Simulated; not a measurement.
# Phonon dispersion of Ca

Ca (space group Pm3̄m, No. 221), a = 3.353 Å. Frequencies computed with LDA by linear response on a 4 × 4 × 4 mesh of wavevectors (a plane-wave cutoff of 816 eV and 12 × 12 × 12 k-points), at the computed lattice constants.

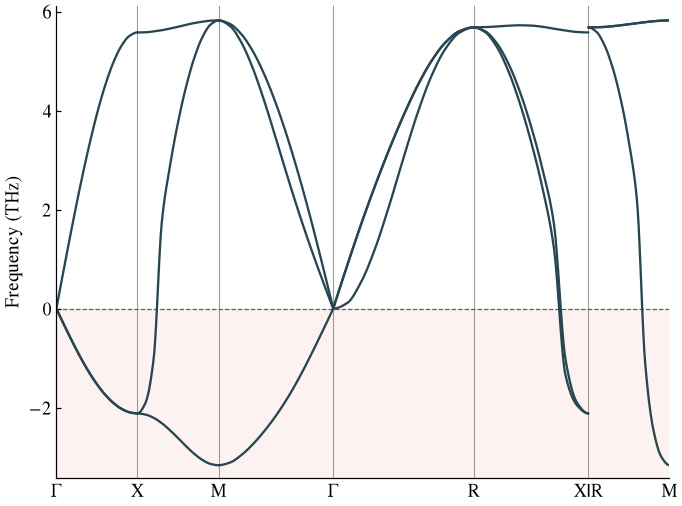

What lies below zero in the plot are imaginary frequencies. Two branches dip below zero; the softest mode has 3.16i THz, at M. A static lattice of this kind isn't a minimum of the energy with LDA: displacing the atoms along the softest mode lowers it. Interpolated over the whole Brillouin zone, roughly 23 % of the modes are imaginary.

This is not the usual form of Ca, which has the space group Fm3̄m.

Run time: 83 s on 4 threads of Arm Neoverse V1, shared host (DFPT phonons, LDA, Ca, 1 atom, k-mesh 12×12×12, cutoff 816.3 eV, q-mesh 4×4×4).
